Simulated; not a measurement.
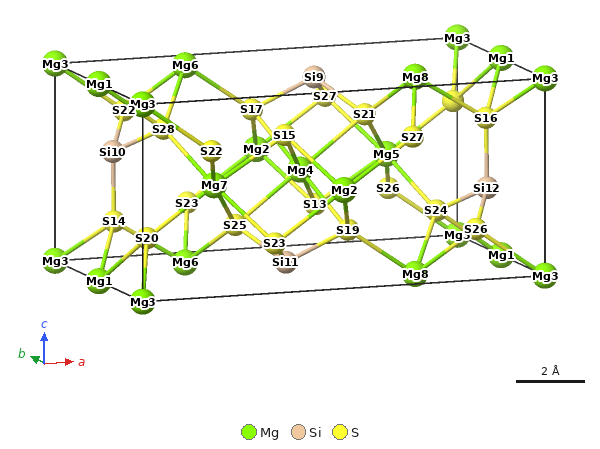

The structure (ball-and-stick view of the cell of the calculation, seen slightly off an axis; atoms are numbered from 1 in the order of the input). Near neighbours in the crystal (not all of them lie inside the picture): Mg has 6 S at 2.56 to 2.63 Å; Si has 4 S at 2.10 to 2.14 Å; S has 3 Mg at 2.56 to 2.63 Å and 1 Si at 2.10 to 2.14 Å.

# Field-gradient calculation of Mg2SiS4 (part 1 of 2)

- system: Mg2SiS4 (28 atoms in the cell)
- method: DFT, PBE, plane waves, PAW, no spin polarisation

The structure derives from a Materials Project entry. Figures and captions count atoms from 1; the log counts them from 0 in places.

**Input file**
```yaml
crystal:
  lattice:
    - [12.70736027, 0.0, 0.0]
    - [0.0, 7.43282373, 0.0]
    - [0.0, 0.0, 5.92784317]
  atoms:
    - { symbol: Mg, position: [0.0, 0.5, 0.0] }
    - { symbol: Mg, position: [0.5, 0.0, 0.5] }
    - { symbol: Mg, position: [0.0, 0.0, 0.0] }
    - { symbol: Mg, position: [0.5, 0.5, 0.5] }
    - { symbol: Mg, position: [0.76846601, 0.75, 0.49216993] }
    - { symbol: Mg, position: [0.26846601, 0.75, 0.00783007] }
    - { symbol: Mg, position: [0.23153399, 0.25, 0.50783007] }
    - { symbol: Mg, position: [0.73153399, 0.25, 0.99216993] }
    - { symbol: Si, position: [0.5893824, 0.75, 0.90605999] }
    - { symbol: Si, position: [0.0893824, 0.75, 0.59394001] }
    - { symbol: Si, position: [0.4106176, 0.25, 0.09394001] }
    - { symbol: Si, position: [0.9106176, 0.25, 0.40605999] }
    - { symbol: S, position: [0.59228946, 0.75, 0.26077574] }
    - { symbol: S, position: [0.09228946, 0.75, 0.23922426] }
    - { symbol: S, position: [0.40771054, 0.25, 0.73922426] }
    - { symbol: S, position: [0.90771054, 0.25, 0.76077574] }
    - { symbol: S, position: [0.43488111, 0.75, 0.76163768] }
    - { symbol: S, position: [0.93488111, 0.75, 0.73836232] }
    - { symbol: S, position: [0.56511889, 0.25, 0.23836232] }
    - { symbol: S, position: [0.06511889, 0.25, 0.26163768] }
    - { symbol: S, position: [0.6660724, 0.52444135, 0.75370982] }
    - { symbol: S, position: [0.1660724, 0.97555865, 0.74629018] }
    - { symbol: S, position: [0.3339276, 0.02444135, 0.24629018] }
    - { symbol: S, position: [0.8339276, 0.47555865, 0.25370982] }
    - { symbol: S, position: [0.3339276, 0.47555865, 0.24629018] }
    - { symbol: S, position: [0.8339276, 0.02444135, 0.25370982] }
    - { symbol: S, position: [0.6660724, 0.97555865, 0.75370982] }
    - { symbol: S, position: [0.1660724, 0.52444135, 0.74629018] }
kpoints:
  mp_grid: { grid: [2, 3, 3] }
scf:
  occupations: { method: fermi_dirac, width: 0.02 }
hamiltonian:
  xc: pbe
  pseudopotentials: { kind: paw }
output:
  forces: true
  stress: true
  populations: true
  efg:
    quadrupole_moments_barn: { Mg: 0.1994, S: -0.0694 }
    contact_densities: true
basis:
  ecutwfc: "25.7 Ry"
```

Launched with:
```bash
dft run input.yaml --threads 4 --pin off --max-ram 8192MiB --backend cpu --events-out ev --progress --plain --runs-dir out
```

**The program's output**
```
Warning: basis.ecutwfc = 349.6663132609458 eV is below the records' recommended 420 eV, and the density's cutoff is lower with it unless basis.ecutrho_ratio is high enough to keep the records' density cutoff: compare with a run at a higher cutoff
Engine: dft, x86_64-unknown-linux-gnu
Pseudopotentials: kind: paw
Pseudopotential: Mg, paw, valence charge 10, recommended cutoff 420 eV (normal), Mg.paw
Pseudopotential: Si, paw, valence charge 4, recommended cutoff 420 eV (normal), Si.paw
Pseudopotential: S, paw, valence charge 6, recommended cutoff 420 eV (normal), S.paw
Functional definition: PBE
  parameter kappa = 0.804
  parameter beta = 0.06672455060314922
  exchange = pbe_x(kappa = kappa, mu = beta*pi^2/3)
  correlation = pbe_c(beta = beta)
Crystal: 28 atoms, lattice volume = 559.894 Å³
Basis set: ecut = 349.6663132609458 eV, 8331 PW (Γ), exchange–correlation on 160×96×80 points (8 copies of the dense FFT grid, shifted against one another)
Bands: 124, of which v1, the nominal top of the filled ones, is band 96 counted from 1 (95 counted from 0)
Symmetry: 8 space group operations
Space group: Pnma (ITA 62), of the structure as read, at distance tolerance 8.2e-5 Å
k-points: 8 of 18
Non-local potential: Mg, projectors of the file, l = 0: 3, l = 1: 2, l = 2: 1
Non-local potential: Si, projectors of the file, l = 0: 2, l = 1: 2, l = 2: 2
Non-local potential: S, projectors of the file, l = 0: 2, l = 1: 2, l = 2: 2
PAW form: soft (Blöchl's): semilocal exchange-correlation on the pseudo side does not see the compensation charge
PAW one-centre angular grid: Mg, 110 points (default); XC on 64 Gauss nodes
PAW one-centre angular grid: Si, 110 points (default); XC on 64 Gauss nodes
PAW one-centre angular grid: S, 110 points (default); XC on 64 Gauss nodes
Initial density: superposition of atomic densities (neutral atoms: chi_scale 0, normalization atom), corrected by the library's trained network
Initial wavefunctions: pseudopotential atomic-orbital guess
Functional: x = pbe(κ = 0.804, μ = 0.2195149727645171), c = pbe(β = 0.06672455060314922)
SCF iter   1: F=—  HF=-32398.513801 eV  |F-HF|=—  |Δ(HF+E_count)|=         —  Δρ=1.11e-3  dr2=1.00e-2  ethr=1.77e-3  ⟨swp⟩=6.8  Hψ=4323  notcnv=0  defer=68
preconditioner: auto → Resta (q_TF=auto, 2.283 Å⁻¹)  ε∞=4.0  [insulator: Δε(μ)=2.981 eV  Ē_g=10.233 eV  σ=0.020 eV  W_gap=1.00  n_scr=116 (ndim 8)  ℏωp=17.8 eV  f_vac=0.011  D(μ)=0.00/eV (n_scr^D=0)  ε∞_Penn≈4.0]
SCF iter   2: F=—  HF=-32398.505039 eV  |F-HF|=—  |Δ(HF+E_count)|=   8.76e-3  Δρ=6.38e-4  dr2=1.82e-3  ethr=5.22e-6  ⟨swp⟩=2.0  Hψ=1889  notcnv=0  defer=168
SCF iter   3: F=—  HF=-32398.505955 eV  |F-HF|=—  |Δ(HF+E_count)|=   9.16e-4  Δρ=2.42e-4  dr2=3.33e-4  ethr=9.49e-7  ⟨swp⟩=2.0  Hψ=1210  notcnv=0  defer=168
SCF iter   4: F=—  HF=-32398.506275 eV  |F-HF|=—  |Δ(HF+E_count)|=   3.21e-4  Δρ=5.78e-5  dr2=3.23e-5  ethr=1.74e-7  ⟨swp⟩=2.0  Hψ=1243  notcnv=0  defer=168
SCF iter   5: F=—  HF=-32398.506426 eV  |F-HF|=—  |Δ(HF+E_count)|=   1.50e-4  Δρ=1.57e-5  dr2=1.68e-6  ethr=1.68e-8  ⟨swp⟩=2.0  Hψ=1200  notcnv=0  defer=168
SCF iter   6: F=—  HF=-32398.506427 eV  |F-HF|=—  |Δ(HF+E_count)|=   1.57e-6  Δρ=3.62e-6  dr2=1.27e-7  ethr=8.73e-10  ⟨swp⟩=2.0  Hψ=1328  notcnv=0  defer=168
SCF iter   7: F=-32398.506427 eV  HF=-32398.506427 eV  |F-HF|=1.48e-9  |Δ(HF+E_count)|=   6.10e-8  Δρ=1.29e-6  dr2=1.18e-8  ethr=5.21e-11  ⟨swp⟩=13.1  Hψ=5073  notcnv=0
SCF 1 converged in 7 iterations: F = -32398.506427 eV  dr2 = 1.18e-8
  greatest PAW one-centre occupation: 1.000 electrons in one spin orbital (limit 2), on the Mg atom at site 0 (counted from 0), in its partial waves of l = 0
```

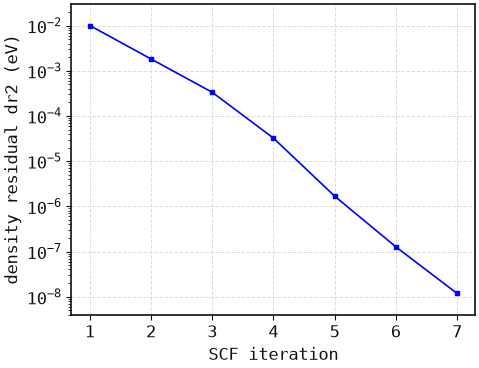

Convergence of the self-consistent field: density residual dr2 against the SCF iteration. The residual falls at every step.

```
SCF converged after 7 iterations
Free energy (F): -32398.506427 eV
Harris-Foulkes:  -32398.506427 eV  (|F-HF|=1.48e-9)
Internal energy: -32398.506427 eV  (E = F + TS)
E sigma→0 (E₀):  -32398.506427 eV
Fermi energy:    6.406425 eV
--- Per-component energies (eV) ---
  E_band       = -2864.595540
  E_kinetic    = 2513.124549
  E_local      = -16178.278527  (includes V_loc(G=0)·N_el)
  E_nonlocal   = 1314.096507
  E_hartree    = 5856.430870
  E_xc         = -2023.067760
  E_vxc        = -1907.098506  (∫ρ·V_xc dr)
  E_paw        = -13998.660733  (= ΣΔE_a)
  E_vpaw       = -319.305334  (= ΣTr[D̂ρ^β])
  E_aug_tail   = 0.000108  (compensation charges beyond the density's cutoff)
  E_ewald      = -9882.151441
  E_smearing   = -0.000000  (= −TS)
  E_closure    = -0.000000  (closes the sum)
  Σ components = -32398.506427   (vs F -32398.506427, Δ=0.00e0)
--- Forces (eV/Å), atoms counted from 1 ---
  atom   1  Mg    -0.00000000     0.00000000    -0.00000000
  atom   2  Mg    -0.00000000    -0.00000000     0.00000000
  atom   3  Mg     0.00000000    -0.00000000     0.00000000
  atom   4  Mg     0.00000000     0.00000000    -0.00000000
  atom   5  Mg     0.00448956    -0.00000000     0.01014284
  atom   6  Mg     0.00448956     0.00000000    -0.01014284
  atom   7  Mg    -0.00448956     0.00000000    -0.01014284
  atom   8  Mg    -0.00448956    -0.00000000     0.01014284
  atom   9  Si    -0.00545948    -0.00000000     0.01279108
  atom  10  Si    -0.00545948     0.00000000    -0.01279108
  atom  11  Si     0.00545948     0.00000000    -0.01279108
  atom  12  Si     0.00545948    -0.00000000     0.01279108
  atom  13  S      0.01670837    -0.00000000     0.24431596
  atom  14  S      0.01670837     0.00000000    -0.24431596
  atom  15  S     -0.01670837     0.00000000    -0.24431596
  atom  16  S     -0.01670837    -0.00000000     0.24431596
  atom  17  S     -0.18884368     0.00000000    -0.08730178
  atom  18  S     -0.18884368    -0.00000000     0.08730178
  atom  19  S      0.18884368    -0.00000000     0.08730178
  atom  20  S      0.18884368     0.00000000    -0.08730178
  atom  21  S      0.11344495    -0.15182446    -0.09810322
  atom  22  S      0.11344495     0.15182446     0.09810322
  atom  23  S     -0.11344495    -0.15182446     0.09810322
  atom  24  S     -0.11344495     0.15182446    -0.09810322
  atom  25  S     -0.11344495     0.15182446     0.09810322
  atom  26  S     -0.11344495    -0.15182446    -0.09810322
  atom  27  S      0.11344495     0.15182446    -0.09810322
  atom  28  S      0.11344495    -0.15182446     0.09810322
  max |Σ_I F_I| component: 9.71e-17 eV/Å
--- Stress (GPa, compression-positive) ---
        1.653376       0.000000      -0.000000
        0.000000       1.650894      -0.000000
       -0.000000      -0.000000       1.713719
  P = ⅓ Tr σ = 1.6727 GPa (16.727 kbar)
--- PAW observables at the nuclei: V_zz in 10²¹ V/m², potentials from the cell's mean, atoms counted from 1 ---
  atom   1  Mg V_zz =    -0.519863   η = 0.9655   by run symmetry: allowed   C_q = -2.5065 MHz
            electrostatic potential = -1100.013923 V   contact ρ = 7796.805703 e/Å³
  atom   2  Mg V_zz =    -0.519863   η = 0.9655   by run symmetry: allowed   C_q = -2.5065 MHz
            electrostatic potential = -1100.013923 V   contact ρ = 7796.805703 e/Å³
  atom   3  Mg V_zz =    -0.519863   η = 0.9655   by run symmetry: allowed   C_q = -2.5065 MHz
            electrostatic potential = -1100.013923 V   contact ρ = 7796.805703 e/Å³
  atom   4  Mg V_zz =    -0.519863   η = 0.9655   by run symmetry: allowed   C_q = -2.5065 MHz
            electrostatic potential = -1100.013923 V   contact ρ = 7796.805703 e/Å³
  atom   5  Mg V_zz =    +0.292835   η = 0.2055   by run symmetry: allowed   C_q = +1.4119 MHz
            electrostatic potential = -1099.671351 V   contact ρ = 7796.625611 e/Å³
  atom   6  Mg V_zz =    +0.292835   η = 0.2055   by run symmetry: allowed   C_q = +1.4119 MHz
            electrostatic potential = -1099.671351 V   contact ρ = 7796.625611 e/Å³
  atom   7  Mg V_zz =    +0.292835   η = 0.2055   by run symmetry: allowed   C_q = +1.4119 MHz
            electrostatic potential = -1099.671351 V   contact ρ = 7796.625611 e/Å³
  atom   8  Mg V_zz =    +0.292835   η = 0.2055   by run symmetry: allowed   C_q = +1.4119 MHz
            electrostatic potential = -1099.671351 V   contact ρ = 7796.625611 e/Å³
  atom   9  Si V_zz =    -0.757545   η = 0.2984   by run symmetry: allowed
            electrostatic potential = -1355.624525 V   contact ρ = 12808.209996 e/Å³
  atom  10  Si V_zz =    -0.757545   η = 0.2984   by run symmetry: allowed
            electrostatic potential = -1355.624525 V   contact ρ = 12808.209996 e/Å³
  atom  11  Si V_zz =    -0.757545   η = 0.2984   by run symmetry: allowed
            electrostatic potential = -1355.624525 V   contact ρ = 12808.209996 e/Å³
  atom  12  Si V_zz =    -0.757545   η = 0.2984   by run symmetry: allowed
            electrostatic potential = -1355.624525 V   contact ρ = 12808.209996 e/Å³
  atom  13  S  V_zz =   +11.968300   η = 0.1911   by run symmetry: allowed   C_q = -20.0838 MHz
            electrostatic potential = -1631.957999 V   contact ρ = 19764.841160 e/Å³
  atom  14  S  V_zz =   +11.968300   η = 0.1911   by run symmetry: allowed   C_q = -20.0838 MHz
            electrostatic potential = -1631.957999 V   contact ρ = 19764.841160 e/Å³
  atom  15  S  V_zz =   +11.968300   η = 0.1911   by run symmetry: allowed   C_q = -20.0838 MHz
            electrostatic potential = -1631.957999 V   contact ρ = 19764.841160 e/Å³
  atom  16  S  V_zz =   +11.968300   η = 0.1911   by run symmetry: allowed   C_q = -20.0838 MHz
            electrostatic potential = -1631.957999 V   contact ρ = 19764.841160 e/Å³
  atom  17  S  V_zz =   +10.332456   η = 0.4358   by run symmetry: allowed   C_q = -17.3387 MHz
            electrostatic potential = -1631.948362 V   contact ρ = 19765.472079 e/Å³
  atom  18  S  V_zz =   +10.332456   η = 0.4358   by run symmetry: allowed   C_q = -17.3387 MHz
            electrostatic potential = -1631.948362 V   contact ρ = 19765.472079 e/Å³
  atom  19  S  V_zz =   +10.332456   η = 0.4358   by run symmetry: allowed   C_q = -17.3387 MHz
            electrostatic potential = -1631.948362 V   contact ρ = 19765.472079 e/Å³
  atom  20  S  V_zz =   +10.332456   η = 0.4358   by run symmetry: allowed   C_q = -17.3387 MHz
            electrostatic potential = -1631.948362 V   contact ρ = 19765.472079 e/Å³
  atom  21  S  V_zz =   +10.257416   η = 0.2489   by run symmetry: allowed   C_q = -17.2128 MHz
            electrostatic potential = -1631.941300 V   contact ρ = 19765.805547 e/Å³
  atom  22  S  V_zz =   +10.257416   η = 0.2489   by run symmetry: allowed   C_q = -17.2128 MHz
            electrostatic potential = -1631.941300 V   contact ρ = 19765.805547 e/Å³
  atom  23  S  V_zz =   +10.257416   η = 0.2489   by run symmetry: allowed   C_q = -17.2128 MHz
            electrostatic potential = -1631.941300 V   contact ρ = 19765.805547 e/Å³
  atom  24  S  V_zz =   +10.257416   η = 0.2489   by run symmetry: allowed   C_q = -17.2128 MHz
            electrostatic potential = -1631.941300 V   contact ρ = 19765.805547 e/Å³
```

Run time: the run behind this (28 atoms in its input) took 7.9 s of wall time on 4 threads of Intel Xeon Platinum 8488C (Sapphire Rapids), with a peak memory of 1.6 GiB. The host was shared, and the program was a development build.
